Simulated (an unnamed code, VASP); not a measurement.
# BeS in two plane-wave programs, part 2 of 2

One calculation is typed for both programs; each brings its own data sets and cutoff. How far apart do they land?

VASP 6.6.1 and the unnamed code.

So far: The starting structure; the unnamed code: band structure, r2SCAN-EpsX; VASP: band structure, r2SCAN-EpsX.

## 3. VASP: band structure, r2SCAN-EpsX (continued)

Level of this step: r2SCAN-EpsX, exact-exchange share 1/5.351; plane waves and PAW (S, Be) (VASP).

Numbers of over 12 decimals in the logs are rounded to 6 here.

OUTCAR, selected parts (step 3):

```text
ion  position               nearest neighbor table
   1  0.250  0.250  0.250-   2 2.11   2 2.11   2 2.11   2 2.11
   2  0.000  0.000  0.000-   1 2.11   1 2.11   1 2.11   1 2.11

  LATTYP: Found a face centered cubic cell.
 ALAT       =     4.8703032978

 Subroutine GETGRP returns: Found 24 space group operations
 (whereof 24 operations were pure point group operations)

The static configuration has the point symmetry T_d .

 Found     10 irreducible k-points:

   k-points           NKPTS =     10   k-points in BZ     NKDIM =    125   number of bands    NBANDS=     10

   dimension x,y,z NGX =    24 NGY =   24 NGZ =   24
   dimension x,y,z NGXF=    48 NGYF=   48 NGZF=   48

   ENCUT  =  350.0 eV  25.72 Ry    5.07 a.u.   5.25  5.25  5.25*2*pi/ulx,y,z

   NELECT =       8.0000    total number of electrons

 k-points in reciprocal lattice and weights: Automatic mesh
   0.00000000  0.00000000  0.00000000       0.008
   0.20000000  0.00000000  0.00000000       0.064
   0.40000000  0.00000000  0.00000000       0.064
   0.20000000  0.20000000  0.00000000       0.048
   0.40000000  0.20000000  0.00000000       0.192
  -0.40000000  0.20000000  0.00000000       0.192
  -0.20000000  0.20000000  0.00000000       0.096
   0.40000000  0.40000000  0.00000000       0.048
  -0.40000000  0.40000000  0.00000000       0.096
  -0.40000000  0.40000000  0.20000000       0.192

  exchange ACFDT corr.  =         0.00000000  see jH, gK, PRB 81, 115126

 average (electrostatic) potential at core
       1 -85.5508       2 -33.5407

 E-fermi :   3.3068

 k-point     1 :       0.0000    0.0000    0.0000
  band No.  band energies     occupation
      1     -11.9640      2.00000
      2       3.1486      2.00000
      3       3.1486      2.00000
      4       3.1486      2.00000
      5      10.6894      0.00000
      6      10.6894      0.00000
      7      10.6894      0.00000
      8      10.8873      0.00000
      9      18.0356      0.00000
    ...

 k-point     2 :       0.2000    0.0000    0.0000
  band No.  band energies     occupation
      1     -11.4889      2.00000
      2       0.5173      2.00000
      3       2.6944      2.00000
      4       2.6944      2.00000
      5      10.5557      0.00000
      6      11.4606      0.00000
      7      11.4606      0.00000
      8      13.5998      0.00000
      9      16.9768      0.00000
    ...

 k-point     3 :       0.4000    0.0000    0.0000
  band No.  band energies     occupation
      1     -10.4496      2.00000
      2      -2.6279      2.00000
      3       2.1236      2.00000
      4       2.1236      2.00000
      5      10.4322      0.00000
      6      11.6523      0.00000
      7      11.6523      0.00000
      8      16.2075      0.00000
      9      19.0226      0.00000
    ...

  energy-cutoff  :      350.00
  volume of cell :       28.88
      direct lattice vectors                 reciprocal lattice vectors
     0.000000000  2.435151649  2.435151649    -0.205326022  0.205326022  0.205326022
     2.435151649  0.000000000  2.435151649     0.205326022 -0.205326022  0.205326022
     2.435151649  2.435151649  0.000000000     0.205326022  0.205326022 -0.205326022

 POSITION                                       TOTAL-FORCE (eV/Angst)
 -----------------------------------------------------------------------------------
      1.21758      1.21758      1.21758         0.000000      0.000000     -0.000000
      0.00000      0.00000      0.00000        -0.000000     -0.000000      0.000000
 -----------------------------------------------------------------------------------
    total drift:                               -0.000001      0.000000     -0.000000

  FREE ENERGIE OF THE ION-ELECTRON SYSTEM (eV)
  ---------------------------------------------------
  free  energy   TOTEN  =       -15.3148878461 eV

  energy  without entropy=      -15.3148878461  energy(sigma->0) =      -15.31488785

 total charge
# of ion       s       p       d       tot
------------------------------------------
    1        1.295   2.568   0.000   3.863
    2        0.375   0.624   0.000   0.998
--------------------------------------------------
tot          1.670   3.191   0.000   4.861

[... 3 further parts left out ...]
```

## 4. Side by side

Known differences besides the PAW data sets themselves: exact exchange at q = 0 is treated differently, which shows on coarse meshes; VASP keeps PBE cores, the unnamed code makes them for the functional; the cutoff is 500 eV in the unnamed code and 350 eV in VASP; VASP takes a coarser grid for exact exchange (PRECFOCK = Fast). Total energies have different zeros and are not compared.

Both answers:

```
                     quantity  unnamed  VASP  difference
gap over the path points (eV)   4.692  4.697      -0.004
```

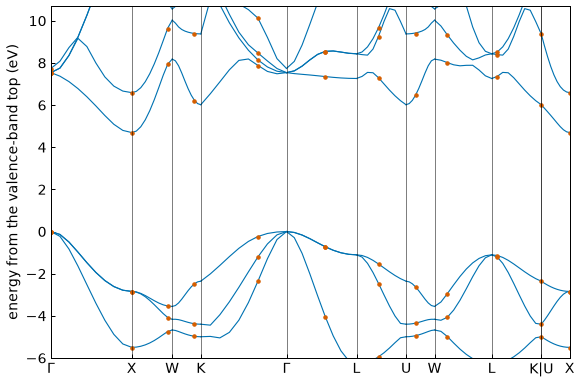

Bands from VASP (lines) and levels from the unnamed code (dots). Dots without a line are higher empty bands that the VASP plot leaves out.

Levels at points of the path, from each program's valence-band top (eV; 3 filled, then empty):

```
k (reciprocal lattice)                            unnamed                               VASP
     0.000 0.000 0.000      0.00 0.00 0.00 7.53 7.53 7.53      0.00 0.00 0.00 7.54 7.54 7.54
     0.500 0.000 0.500  -5.50 -2.84 -2.84 4.69 6.58 15.28  -5.50 -2.84 -2.84 4.70 6.59 15.32
     0.500 0.222 0.722  -4.75 -4.08 -3.54 7.93 9.62 10.82  -4.74 -4.08 -3.53 7.94 9.65 10.84
     0.403 0.347 0.750  -4.97 -4.38 -2.48 6.22 9.37 12.44  -4.97 -4.37 -2.48 6.22 9.40 12.48
     0.125 0.125 0.250   -2.36 -1.21 -0.24 7.87 8.13 8.46   -2.35 -1.20 -0.23 7.88 8.14 8.47
     0.278 0.278 0.278   -4.06 -0.73 -0.73 7.34 8.53 8.53   -4.05 -0.72 -0.72 7.35 8.55 8.55
     0.556 0.389 0.556   -5.95 -2.47 -1.54 7.28 9.24 9.64   -5.94 -2.46 -1.54 7.30 9.26 9.67
     0.583 0.250 0.667  -4.95 -4.35 -2.63 6.46 9.40 12.13  -4.94 -4.34 -2.62 6.47 9.42 12.16
     0.500 0.306 0.694  -4.98 -4.07 -2.96 8.00 9.31 11.08  -4.98 -4.07 -2.95 8.02 9.34 11.12
     0.486 0.486 0.528   -6.28 -1.21 -1.14 7.34 8.38 8.50   -6.27 -1.21 -1.14 7.36 8.40 8.52
```

Among the levels compared (up to four filled and three empty ones at each point), filled levels agree within 10 meV and empty ones within 42 meV.

## 5. Results

```json
{
 "difference in gap over the path points (band structure, r2SCAN-EpsX)": "-0.0042 eV"
}
```

What this shows: The difference in gap over the path points is -0.0042 eV (band structure, r2SCAN-EpsX), within the 0.08 eV picked in this series as the mark of a large difference. Differences of this kind measure data sets and numerical settings, not the functional's error against experiment.

What the underlying runs cost (SCF and bands, BeS, 2 atoms, k-mesh 5×5×5), on shared hosts:

| program | cutoff | hardware | wall time |
| --- | --- | --- | --- |
| VASP | 350 eV | 4 MPI ranks of Intel Xeon 6975P-C (Granite Rapids) | not given |
| unnamed code | 500 eV | 4 threads of Arm Neoverse V1 | 14 s |

[Lines on the potential files, build, host, timing and source positions are cut from VASP's logs without a mark.]

[Logs are printed without paths, hosts, clocks, repeated set-up lines and the standing remarks that a program may print on its own settings, such as how far it seeks lower states.]

[Hosts, paths, dates, database ids (printed as entryN), source tags and the programs' standing remarks are cut or masked in the printed files.]
